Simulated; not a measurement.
**TaN (septet): trial inputs and their diagnosis**

2 inputs are run for TaN (septet) as typed; the log has to tell whether the result can be used and what must change.

Program: an electronic-structure code, Gaussian basis. Level of theory: the settings change from run to run. These are calculated values, not measurements.

19 further runs of the same task are left out: 5 for a known fault of the program, 4 that didn't finish, 10 set aside as unsound or not needed.

## 1. What is computed

The geometry is a PBE0/def2-TZVP stationary point (not a proven minimum) of the parent state, kept for this charge and spin. No spin-orbit coupling is included. Elements past krypton take def2 core potentials.

2 atoms, charge 0, spin multiplicity 7.

Atoms are counted from 1 here; the program's logs count them from 0.

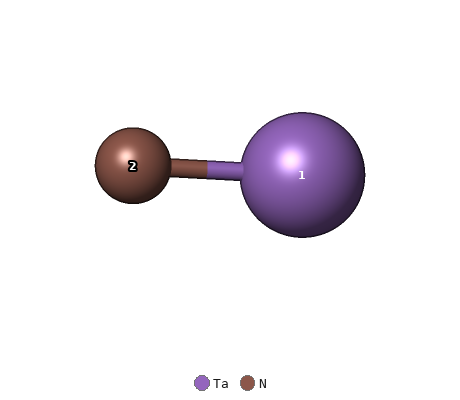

The structure; tantalum purple, nitrogen brown; atoms are numbered from 1 in the order of the file.

## 2. Try 1

in.yaml

```yaml
crystal:
  periodic: [false, false, false]
  atoms:
    - {symbol: Ta, position_ang: [0.000000, 0.000000, 0.000000]}
    - {symbol: N, position_ang: [0.000000, 0.000000, 1.819600]}
basis:
  gaussian: {orbitals: def2-SVP}
magnetization: {spin_polarized: false, initial_magnetization: 6}
correlation: {active_space: {window: {electrons: 2, orbitals: 1}}}
scf: {lower_state_search: off}
```

Run with:

```console
$ dft run in.yaml --threads 1 --pin off --events-out ev --progress --plain --max-ram 2393MiB
```

What it wrote:

```text
Functional definition: HF
  name "HF"
  cite "Fock, Z. Phys. 61, 126 (1930) doi:10.1007/BF01340294"
  parent pbe
  exchange = exact_x
  correlation = 0
these checks for a lower state are left out or cut short: stability, starts, cluster_reference, orbital_swaps, neighbouring_geometries, increment
457 factors; integrals over basis functions are off by at most 8.5e-4 eV
mean field evaluation 1: about -3007.5127 eV, gradient 1.0e1 eV
mean field evaluation 2: about -3007.5232 eV, gradient 1.0e1 eV
mean field evaluation 4: about -3008.5670 eV, gradient 1.6e0 eV
mean field evaluation 8: about -3008.6046 eV, gradient 1.8e-1 eV
mean field -3008.60545572 eV, -110.5642111917 hartree, gradient 8.2e-6 eV, S^2 12.000000; 0 other end points of the search recorded, 0 dependent functions left out
reference -3008.60545572 eV, -110.5642111917 hartree; 13, 7 occupied and 33, 39 virtual orbitals, 457 factors
Error: 2 electrons in 1 orbitals form no window around the highest filled level of the reference
```

Wall time 0.24 s (1 thread of Arm Neoverse V2, shared host).

Diagnosis: The run stopped with an error. The active window can't be built from these electrons and orbitals. Fix: choose counts that fit the spin, the electrons and the basis.

## 3. Try 2

in.yaml

```yaml
crystal:
  periodic: [false, false, false]
  atoms:
    - {symbol: Ta, position_ang: [0.000000, 0.000000, 0.000000]}
    - {symbol: N, position_ang: [0.000000, 0.000000, 1.819600]}
basis:
  gaussian: {orbitals: def2-SVP}
magnetization: {spin_polarized: false, initial_magnetization: 6}
correlation: {method: sc_nevpt2, electrons: valence, active_space: {window: {electrons: 8, orbitals: 8}, states: [{multiplicity: 7, weights: [1, 1]}], root: 5}}
scf: {omitted_lower_state_checks: [cluster_reference]}
```

The command is unchanged.

What it wrote:

```text
Error: the active space averages no state 5, counted from zero
```

It took 0.03 s on 1 thread of Arm Neoverse V2, shared host.

**Diagnosis.** The run was refused. The root asked for lies beyond the states averaged. Fix: average more states or name a lower root.

## 4. Summary

| try | level | ended | cause | time |
| --- | --- | --- | --- | --- |
| 1 | CASSCF(2,1)/def2-SVP | stopped by an error | the active window can't be built from these electrons and orbitals | 0.24 s |
| 2 | NEVPT2(8,8)/def2-SVP | refused | the root asked for lies beyond the states averaged | 0.03 s |

1 stopped by an error, 1 refused.
